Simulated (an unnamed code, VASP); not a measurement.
# Cross-check of GaN between VASP and the unnamed code

Wanted: the spread between two codes on one cell, functional and k mesh. The cell comes out of the VASP series on this material, whose earlier steps may have relaxed, scaled or displaced it; both programs get it as it stands.

Main program and level: unnamed code; plane waves, with VASP 6.6.1 beside it; relaxation of cell and atoms at LDA and relaxation of cell and atoms at PBEsol with D4.

## Step 1: Starting point

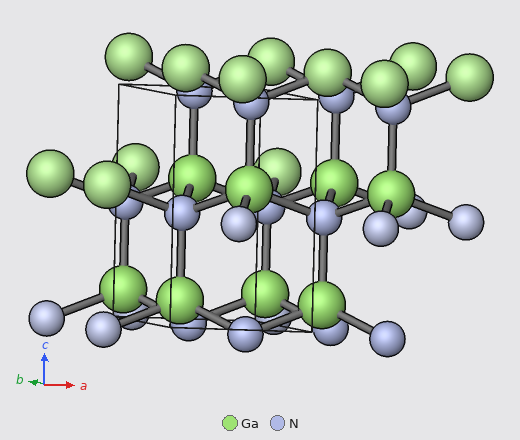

Start, viewed slightly off an axis; gallium green, nitrogen light blue. 2×2×1 cells are drawn. Some periodic images of atoms are drawn too.

Coordinates:

```cif
data_structure
_symmetry_space_group_name_H-M 'P 1'
_symmetry_Int_Tables_number 1
_cell_length_a 3.1582
_cell_length_b 3.1582
_cell_length_c 5.1471
_cell_angle_alpha 90.000
_cell_angle_beta 90.000
_cell_angle_gamma 120.000
_cell_volume 44.46
loop_
_atom_site_label
_atom_site_type_symbol
_atom_site_fract_x
_atom_site_fract_y
_atom_site_fract_z
_atom_site_occupancy
Ga1 Ga 0.33333 0.66667 0.09176 1
Ga2 Ga 0.66667 0.33333 0.59176 1
N3 N 0.33333 0.66667 0.46824 1
N4 N 0.66667 0.33333 0.96824 1
```

## Step 2: VASP: relaxation of cell and atoms, LDA

The relaxed volume is the usual yardstick between codes: its relative difference is about their pressure difference at one cell divided by the bulk modulus.

Lines of VASP's logs that name or quote its potential files are left out.

INCAR

```
SYSTEM = GaN
PREC = Accurate
ENCUT = 520
EDIFF = 1E-06
NELM = 100
ISMEAR = 0
SIGMA = 0.03
LREAL = .FALSE.
ALGO = Normal
GGA = CA
NBANDS = 24
LORBIT = 11
LWAVE = .FALSE.
LCHARG = .FALSE.
KPAR = 8
IBRION = 2
NSW = 50
ISIF = 3
EDIFFG = -0.006
```

POSCAR

```
GaN
1.0
    3.1581917643      0.0000000000      0.0000000000
   -1.5790958822      2.7350742979      0.0000000000
    0.0000000000      0.0000000000      5.1470669439
Ga N
2 2
Direct
    0.3333333333      0.6666666667      0.0917565515
    0.6666666667      0.3333333333      0.5917565515
    0.3333333333      0.6666666667      0.4682434485
    0.6666666667      0.3333333333      0.9682434485
```

KPOINTS

```
Automatic mesh
0
Gamma
8 8 4
0 0 0
```

PAW data sets: Ga_d and N (LDA family, release 64).

Started as:

```sh
> mpirun -np 8 vasp_std
```

Numbers of over 12 decimals in the logs are rounded to 6 here.

What it wrote:

```text
[banner, memory and clock lines left out]
running    8 mpi-ranks, on    1 nodes
 distrk:  each k-point on    1 cores,    8 groups
 distr:  one band on    1 cores,    1 groups

 POSCAR found type information on POSCAR GaN
 POSCAR found :  2 types and       4 ions
|                                                                             |
|           W    W    AA    RRRRR   N    N  II  N    N   GGGG   !!!           |
|           W    W   A  A   R    R  NN   N  II  NN   N  G    G  !!!           |
|           W    W  A    A  R    R  N N  N  II  N N  N  G       !!!           |
|           W WW W  AAAAAA  RRRRR   N  N N  II  N  N N  G  GGG   !            |
|           WW  WW  A    A  R   R   N   NN  II  N   NN  G    G                |
|           W    W  A    A  R    R  N    N  II  N    N   GGGG   !!!           |
|                                                                             |
|     For optimal performance we recommend to set                             |
|       NCORE = 2 up to number-of-cores-per-socket                            |
|     NCORE specifies how many cores store one orbital (NPAR=cpu/NCORE).      |
|     This setting can greatly improve the performance of VASP for DFT.       |
|     The default, NCORE=1 might be grossly inefficient on modern             |
|     multi-core architectures or massively parallel machines. Do your        |
|     Unfortunately you need to use the default for GW and RPA                |
|     calculations (for HF NCORE is supported but not extensively tested      |
|     yet).                                                                   |
|                                                                             |

 LDA part: xc-table for (Slater(with rela. corr.)+CA(PZ))
 , standard interpolation
 POSCAR, INCAR and KPOINTS ok, starting setup
 FFT: planning ... GRIDC
 FFT: planning ... GRID_SOFT
 FFT: planning ... GRID
 WAVECAR not read
 entering main loop
       N       E                     dE             d eps       ncg     rms          rms(c)
DAV:   1     0.272086992561E+03    0.27209E+03   -0.18299E+04  1568   0.282E+03
DAV:   2     0.731340935403E+00   -0.27136E+03   -0.26023E+03  1584   0.520E+02
DAV:   3    -0.311572066516E+02   -0.31889E+02   -0.31607E+02  1744   0.143E+02
DAV:   4    -0.320398378219E+02   -0.88263E+00   -0.88105E+00  1728   0.266E+01
DAV:   5    -0.320577270877E+02   -0.17889E-01   -0.17887E-01  1704   0.345E+00    0.107E+01
DAV:   6    -0.279347450546E+02    0.41230E+01   -0.12760E+01  2480   0.548E+01    0.314E+00
DAV:   7    -0.279709100055E+02   -0.36165E-01   -0.13702E+00  1560   0.898E+00    0.259E+00
DAV:   8    -0.279327310359E+02    0.38179E-01   -0.27920E-01  2448   0.616E+00    0.112E+00
DAV:   9    -0.279097833943E+02    0.22948E-01   -0.83897E-02  2408   0.463E+00    0.329E-01
DAV:  10    -0.279105572336E+02   -0.77384E-03   -0.55815E-03  1576   0.590E-01    0.128E-01
DAV:  11    -0.279103145208E+02    0.24271E-03   -0.13387E-03  2256   0.672E-01    0.450E-02
DAV:  12    -0.279103304057E+02   -0.15885E-04   -0.14697E-04  1520   0.793E-02    0.589E-02
DAV:  13    -0.279103306132E+02   -0.20744E-06   -0.21163E-06  1616   0.193E-02
   1 F= -.27910331E+02 E0= -.27910331E+02  d E =-.279103E+02
[...]
2 F= -.27910284E+02 E0= -.27910284E+02  d E =0.470004E-04
[...]
3 F= -.27910311E+02 E0= -.27910311E+02  d E =0.191951E-04
[...]
4 F= -.27910312E+02 E0= -.27910312E+02  d E =0.184461E-04
 curvature:  -0.04 expect dE=-0.799E-06 dE for cont linesearch -0.343E-06
 ZBRENT: bisectioning
 opt :   0.0372  next Energy=   -27.910313 (dE= 0.179E-04)
 bond charge predicted
       N       E                     dE             d eps       ncg     rms          rms(c)
DAV:   1    -0.279103128015E+02   -0.25940E-06   -0.35800E-06  1256   0.370E-02    0.357E-03
DAV:   2    -0.279103125616E+02    0.23983E-06   -0.61298E-07   744   0.197E-02
   5 F= -.27910313E+02 E0= -.27910313E+02  d E =0.180515E-04
 curvature:  -0.06 expect dE=-0.748E-06 dE for cont linesearch -0.211E-06
 trial: gam= 0.00000 g(F)=  0.108E-05 g(S)=  0.120E-04 ort =-0.918E-05 (trialstep = 0.807E+00)
 search vector abs. value=  0.130E-04
 reached required accuracy - stopping structural energy minimisation
```

From OUTCAR (step 2):

```text
ion  position               nearest neighbor table
   1  0.333  0.667  0.092-   4 1.93   4 1.93   4 1.93   3 1.94
   2  0.667  0.333  0.592-   3 1.93   3 1.93   3 1.93   4 1.94
   3  0.333  0.667  0.468-   2 1.93   2 1.93   2 1.93   1 1.94
   4  0.667  0.333  0.968-   1 1.93   1 1.93   1 1.93   2 1.94

  LATTYP: Found a hexagonal cell.
 ALAT       =     3.1581917643
 C/A-ratio  =     1.6297512400

 Subroutine GETGRP returns: Found 12 space group operations
 (whereof  6 operations were pure point group operations)

The static configuration has the point symmetry C_3v.
 The point group associated with its full space group is C_6v.

 Found     30 irreducible k-points:

   k-points           NKPTS =     30   k-points in BZ     NKDIM =     30   number of bands    NBANDS=     24

   dimension x,y,z NGX =    24 NGY =   24 NGZ =   40
   dimension x,y,z NGXF=    48 NGYF=   48 NGZF=   80

   ENCUT  =  520.0 eV  38.22 Ry    6.18 a.u.   5.87  5.87  9.57*2*pi/ulx,y,z

   NELECT =      36.0000    total number of electrons

 k-points in reciprocal lattice and weights: Automatic mesh
   0.00000000  0.00000000  0.00000000       0.004
   0.12500000  0.00000000  0.00000000       0.023
   0.25000000  0.00000000  0.00000000       0.023
   0.37500000  0.00000000  0.00000000       0.023
   0.50000000  0.00000000  0.00000000       0.012
   0.12500000  0.12500000  0.00000000       0.023
   0.25000000  0.12500000  0.00000000       0.047
   0.37500000  0.12500000  0.00000000       0.047
   0.25000000  0.25000000  0.00000000       0.023
[...]
0.25000000  0.25000000  0.50000000       0.023
   0.37500000  0.25000000  0.50000000       0.023

 average (electrostatic) potential at core
       1 -64.4193       2 -64.4193       3 -61.6794       4 -61.6794

 E-fermi :   5.5727

 k-point     1 :       0.0000    0.0000    0.0000
  band No.  band energies     occupation
    ...
     14       4.2972      2.00000
     15       4.2972      2.00000
     16       5.3243      2.00000
     17       5.3748      2.00000
     18       5.3748      2.00000
     19       7.4825      0.00000
     20       9.7165      0.00000
     21      14.5620      0.00000
     22      15.2410      0.00000
     23      15.2410      0.00000
    ...

 k-point     2 :       0.1250    0.0000    0.0000
  band No.  band energies     occupation
    ...
     14       3.2106      2.00000
     15       3.9730      2.00000
     16       4.2379      2.00000
     17       5.1609      2.00000
     18       5.2293      2.00000
     19       8.4829      0.00000
     20      10.5777      0.00000
     21      13.9670      0.00000
     22      14.4841      0.00000
     23      15.6309      0.00000
    ...

 k-point     3 :       0.2500    0.0000    0.0000
  band No.  band energies     occupation
    ...
     14       1.2354      2.00000
     15       2.4871      2.00000
     16       3.3036      2.00000
     17       4.6224      2.00000
     18       4.8548      2.00000
     19       9.7661      0.00000
     20      11.3421      0.00000
     21      12.6982      0.00000
     22      13.8931      0.00000
     23      15.5510      0.00000
    ...

  Total       -0.0220131     -0.0220131     -0.0047496      0.0000000      0.0000000      0.0000000
  in kB       -0.7932509     -0.7932509     -0.1711547      0.0000000      0.0000000      0.0000000
  external PRESSURE =      -0.5858855 kB  Pullay stress =       0.0000000 kB

  energy-cutoff  :      520.00
  volume of cell :       44.46
      direct lattice vectors                 reciprocal lattice vectors
     3.158212427 -0.000000000  0.000000000     0.316634813  0.182809194  0.000000000
    -1.579106214  2.735092193  0.000000000     0.000000000  0.365618389  0.000000000
     0.000000000  0.000000000  5.147154188    -0.000000000 -0.000000000  0.194282115

 POSITION                                       TOTAL-FORCE (eV/Angst)
 -----------------------------------------------------------------------------------
     -0.00000      1.82339      0.47229        -0.000000     -0.000000      0.002367
      1.57911      0.91170      3.04587         0.000000      0.000000      0.002367
     -0.00000      1.82339      2.41012        -0.000000      0.000000     -0.002367
      1.57911      0.91170      4.98370         0.000000      0.000000     -0.002367
 -----------------------------------------------------------------------------------
    total drift:                               -0.000000     -0.000000     -0.000826

  FREE ENERGIE OF THE ION-ELECTRON SYSTEM (eV)
  ---------------------------------------------------
  free  energy   TOTEN  =       -27.9103125616 eV

  energy  without entropy=      -27.9103125616  energy(sigma->0) =      -27.91031256

 reached required accuracy - stopping structural energy minimisation

 total charge
# of ion       s       p       d       tot
------------------------------------------
    1        0.801   0.942  10.195  11.938
    2        0.801   0.942  10.195  11.938
    3        1.209   2.511   0.000   3.719
    4        1.209   2.511   0.000   3.719
--------------------------------------------------
tot          4.020   6.905  20.390  31.314

[... 3 further parts left out ...]
```

## Step 3: unnamed code: relaxation of cell and atoms, LDA

The unnamed code runs on its default PAW (the set named soft_2) files.

The same cell, functional (in two slightly different forms), mesh and smearing now go to the unnamed code, which takes its cutoff from its data sets.

input.yaml

```yaml
crystal:
  lattice:
    - [3.1581917643, 0.0, 0.0]
    - [-1.5790958822, 2.7350742979, 0.0]
    - [0.0, 0.0, 5.1470669439]
  atoms:
    - { symbol: Ga, position: [0.3333333333, 0.6666666667, 0.0917565515] }
    - { symbol: Ga, position: [0.6666666667, 0.3333333333, 0.5917565515] }
    - { symbol: "N", position: [0.3333333333, 0.6666666667, 0.4682434485] }
    - { symbol: "N", position: [0.6666666667, 0.3333333333, 0.9682434485] }
hamiltonian:
  xc: lda
  pseudopotentials: { kind: paw }
kpoints:
  mp_grid: { grid: [8, 8, 4] }
scf:
  occupations: { method: gaussian, width: 0.03 }
relax:
  f_tol: 0.01
  max_steps: 60
  cell: { stress_tol: 0.05 }
output:
  forces: true
  stress: true
  write_density: true
  write_potential: true
  elf: true
  volumetric_format: npy
```

Started as:

```sh
> dft run input.yaml --threads 4 --pin off --max-ram 9216MiB --backend cpu --events-out ev --progress --plain --runs-dir out
```

What it wrote:

```text
Engine: dft, aarch64-unknown-linux-gnu
Pseudopotentials: kind: paw
Pseudopotential: Ga, paw, valence charge 13, recommended cutoff 420 eV (normal), Ga.paw
Pseudopotential: N, paw, valence charge 5, recommended cutoff 420 eV (normal), N.paw
Functional definition: SPW92
  exchange = slater_x
  correlation = pw_c
Crystal: 4 atoms, lattice volume = 44.460 Å³
Basis set: ecut = 420 eV, 869 PW (Γ)
Bands: 22, of which v1, the nominal top of the filled ones, is band 18 counted from 1 (17 counted from 0)
Symmetry: 12 space group operations
Space group: P63mc (ITA 186), of the structure as read, at distance tolerance 3.5e-5 Å
k-points: 30 of 256 (time reversal used)
Non-local potential: Ga, projectors of the file, l = 0: 2, l = 1: 2, l = 2: 3, l = 3: 1
Non-local potential: N, projectors of the file, l = 0: 2, l = 1: 2, l = 2: 1
PAW form: soft (Blöchl's): semilocal exchange-correlation on the pseudo side does not see the compensation charge
PAW frozen core: Ga, regenerated for the run's functional, and the local potential with it (the file was generated under x = pbe(κ = 0.804, μ = 0.219515), c = pbe(β = 0.066725))
PAW frozen core: N, regenerated for the run's functional, and the local potential with it (the file was generated under x = pbe(κ = 0.804, μ = 0.219515), c = pbe(β = 0.066725))
PAW one-centre angular grid: Ga, 590 points (default); XC on 64 Gauss nodes
PAW one-centre angular grid: N, 110 points (default); XC on 64 Gauss nodes
Initial density: superposition of atomic densities (neutral atoms: chi_scale 0, normalization atom), corrected by the library's trained network
Initial wavefunctions: pseudopotential atomic-orbital guess
Functional: x = slater, c = lda
SCF iter   1: F=—  HF=-8164.210674 eV  |F-HF|=—  |Δ(HF+E_count)|=         —  Δρ=1.35e-2  dr2=7.65e-2  ethr=1.77e-3  ⟨swp⟩=5.5  Hψ=2709  notcnv=0
preconditioner: auto → Resta (q_TF=auto, 2.634 Å⁻¹)  ε∞=5.0  [insulator: Δε(μ)=1.988 eV  Ē_g=16.673 eV  σ=0.030 eV  W_gap=1.00  n_scr=22 (ndim 8)  ℏωp=33.4 eV  f_vac=0.007  D(μ)=0.00/eV (n_scr^D=0)  ε∞_Penn≈5.0]
SCF iter   2: F=—  HF=-8164.188956 eV  |F-HF|=—  |Δ(HF+E_count)|=   2.17e-2  Δρ=3.61e-3  dr2=3.39e-3  ethr=2.12e-4  ⟨swp⟩=2.4  Hψ=1271  notcnv=0
SCF iter   3: F=—  HF=-8164.188021 eV  |F-HF|=—  |Δ(HF+E_count)|=   9.35e-4  Δρ=1.61e-3  dr2=5.46e-4  ethr=9.42e-6  ⟨swp⟩=1.3  Hψ=679  notcnv=0
SCF iter   4: F=—  HF=-8164.187837 eV  |F-HF|=—  |Δ(HF+E_count)|=   1.83e-4  Δρ=1.44e-4  dr2=4.81e-6  ethr=1.52e-6  ⟨swp⟩=2.3  Hψ=1160  notcnv=0
SCF iter   5: F=—  HF=-8164.187833 eV  |F-HF|=—  |Δ(HF+E_count)|=   4.17e-6  Δρ=6.55e-5  dr2=1.41e-6  ethr=1.34e-8  ⟨swp⟩=2.0  Hψ=1196  notcnv=0
SCF iter   6: F=—  HF=-8164.187832 eV  |F-HF|=—  |Δ(HF+E_count)|=   9.91e-7  Δρ=1.54e-5  dr2=1.09e-7  ethr=3.93e-9  ⟨swp⟩=2.0  Hψ=1188  notcnv=0
SCF iter   7: F=-8164.187832 eV  HF=-8164.187832 eV  |F-HF|=8.74e-10  |Δ(HF+E_count)|=   5.95e-9  Δρ=3.16e-6  dr2=5.57e-9  ethr=2.78e-10  ⟨swp⟩=6.9  Hψ=3793  notcnv=0
SCF 1 converged in 7 iterations: F = -8164.187832 eV  dr2 = 5.57e-9
  greatest PAW one-centre occupation: 0.996 electrons in one spin orbital (limit 2), on the Ga atom at site 1 (counted from 0), in its partial waves of l = 2
relax step   1: F+E_penalty+E_count = -8164.18783221 eV  Δ(F+E_penalty+E_count) = +0.000e0 eV  max|allowed force component| = 2.508e-4 eV/Å  Δτ_max = 0.0000 Å  P = -1.158 GPa  Ω = 44.460 Å³  (7 SCF iters, dr2 threshold 1.00e-7 eV, accepted)
[...]
relax step   2: F+E_penalty+E_count = -8164.18922655 eV  Δ(F+E_penalty+E_count) = -1.394e-3 eV  max|allowed force component| = 4.126e-4 eV/Å  Δτ_max = 0.0001 Å  P = -0.460 GPa  Ω = 44.309 Å³  energy of the carried Pulay correction = +6.272e-4 eV  (4 SCF iters, dr2 threshold 4.00e-7 eV, accepted)
[...]
relax step   3: F+E_penalty+E_count = -8164.18978215 eV  Δ(F+E_penalty+E_count) = -5.556e-4 eV  max|allowed force component| = 2.032e-4 eV/Å  Δτ_max = 0.0001 Å  P = +0.004 GPa  Ω = 44.209 Å³  energy of the carried Pulay correction = +1.040e-3 eV  (4 SCF iters, dr2 threshold 4.00e-7 eV, accepted)
[...]
relax step   4: F+E_penalty+E_count = -8164.18887781 eV  Δ(F+E_penalty+E_count) = +9.043e-4 eV  max|allowed force component| = 1.033e-4 eV/Å  Δτ_max = 0.0000 Å  P = -0.028 GPa  Ω = 44.209 Å³  stress off target by 2.87e-2 GPa  SCF on the basis re-selected at this cell (its energy is not comparable with the rows above)  (6 SCF iters)
basis re-selected at this cell: Δ(F+E_penalty+E_count) = +9.043e-4 eV, ΔP = -0.031 GPa vs the last step (what re-selecting the basis moved, of the pressure what is left beyond the Pulay correction that the steps carried, after the strain that the cell walked since its last selection, with what the two solves' SCF thresholds leave and, on support functions, any second-order correction that the steps lacked; it is no m [...]
SCF converged after 6 iterations
Free energy (F): -8164.188878 eV
Harris-Foulkes:  -8164.188878 eV  (|F-HF|=1.82e-12)
Internal energy: -8164.188878 eV  (E = F + TS)
E sigma→0 (E₀):  -8164.188878 eV
Fermi energy:    10.902489 eV
--- Per-component energies (eV) ---
  E_band       = -8.972840
  E_kinetic    = 496.110210
  E_local      = -3859.211756  (includes V_loc(G=0)·N_el)
  E_nonlocal   = 955.470105
  E_hartree    = 1774.986209
  E_xc         = -256.471134
  E_vxc        = -269.435402  (∫ρ·V_xc dr)
  E_paw        = -4070.218800  (= ΣΔE_a)
  E_vpaw       = -881.878349  (= ΣTr[D̂ρ^β])
  E_aug_tail   = 0.000033  (compensation charges beyond the density's cutoff)
  E_ewald      = -3208.470793
  E_core_change = 3.617048  (= ΣΔE_core)
  E_smearing   = -0.000000  (= −TS)
  E_closure    = -0.000000  (closes the sum)
  Σ components = -8164.188878   (vs F -8164.188878, Δ=0.00e0)
--- Forces (eV/Å), atoms counted from 1 ---
  atom   1  Ga    -0.00000000     0.00000000     0.00010271
  atom   2  Ga     0.00000000    -0.00000000     0.00010271
  atom   3  N     -0.00000000     0.00000000    -0.00010391
  atom   4  N      0.00000000    -0.00000000    -0.00010391
  max |Σ_I F_I| component: 2.41e-6 eV/Å
--- Stress (GPa, compression-positive) ---
       -0.028720       0.000000       0.000000
        0.000000      -0.028720      -0.000000
        0.000000      -0.000000      -0.026115
  P = ⅓ Tr σ = -0.0279 GPa (-0.279 kbar)
--- Band table (eV; the first three rows and the last of 30) ---
  k-point 0: bands = [... 14 lower, 8.7536, 9.7856, 9.8383, 9.8383, 11.9664, 14.2094, 19.0513, 19.7432]
  k-point 1: bands = [... 14 lower, 8.9058, 8.9058, 9.6724, 9.6724, 13.1207, 14.3209, 18.6571, 19.3653]
  k-point 2: bands = [... 14 lower, 9.2819, 9.2819, 9.2819, 9.2819, 14.2324, 14.2324, 18.3067, 18.3067]
  k-point 29: bands = [... 14 lower, 5.7268, 5.7268, 8.2393, 8.2393, 15.9061, 15.9061, 17.5464, 17.5464]
--- Relaxed structure (3 steps of the walk, 3 accepted, 1 SCFs on fresh bases) ---
  F+E_penalty+E_count = -8164.18887781 eV   max|allowed force component| = 1.033e-4 eV/Å   (the final SCF, on the basis selected at the relaxed cell)
  cell:  # Å, volume = 44.2094 Å³
    - [3.151929, 2.8810371888623795e-11, -4.546235746338924e-19]
    - [-1.575965, 2.729651, 2.4075633245273856e-19]
    - [-7.409233344758467e-19, 0, 5.138436]
  atoms:
    - { symbol: Ga, position: [0.333333, 0.666667, 0.091792] }
    - { symbol: Ga, position: [0.666667, 0.333333, 0.591792] }
    - { symbol: N, position: [0.333333, 0.666667, 0.468208] }
    - { symbol: N, position: [0.666667, 0.333333, 0.968208] }
```

Wall time 5.7 s (4 threads of Arm Neoverse N1, shared host); peak memory 0.35 GiB; 20 s of CPU time.

## Step 4: Side by side

Known differences besides the PAW data sets themselves: the two LDA forms differ slightly; both relaxations stop at a tolerance, which leaves soft axes loose, and VASP keeps its plane-wave basis; the cutoff is 420 eV in the unnamed code and 520 eV in VASP; the unnamed code makes its cores anew for this functional, VASP keeps those of its LDA data sets; the unnamed code adds a Pulay correction to the stress that steers its cell, VASP none. Total energies have different zeros and are not compared.

Both answers:

```tsv
quantity	unnamed code	VASP	difference
volume (Å³)	44.21	44.46	-0.57 %
edge a after relaxation, in the typed setting (Å)	3.152	3.158	-0.20 %
edge c after relaxation, in the typed setting (Å)	5.138	5.147	-0.17 %
```

The walks stopped with -0.03 GPa left in the unnamed code and -0.06 GPa in VASP; each walk ends within a tolerance, so the volume difference is uncertain by about these residues over the bulk modulus, most in soft cells.

[end of part 1 of 2]

[Lines on the potential files, build, host, timing and source positions are cut from VASP's logs without a mark.]

[Logs are printed without paths, hosts, clocks, repeated set-up lines and the standing remarks that a program may print on its own settings, such as how far it seeks lower states.]

[Hosts, paths, dates, database ids (printed as entryN), source tags and the programs' standing remarks are cut or masked in the printed files.]
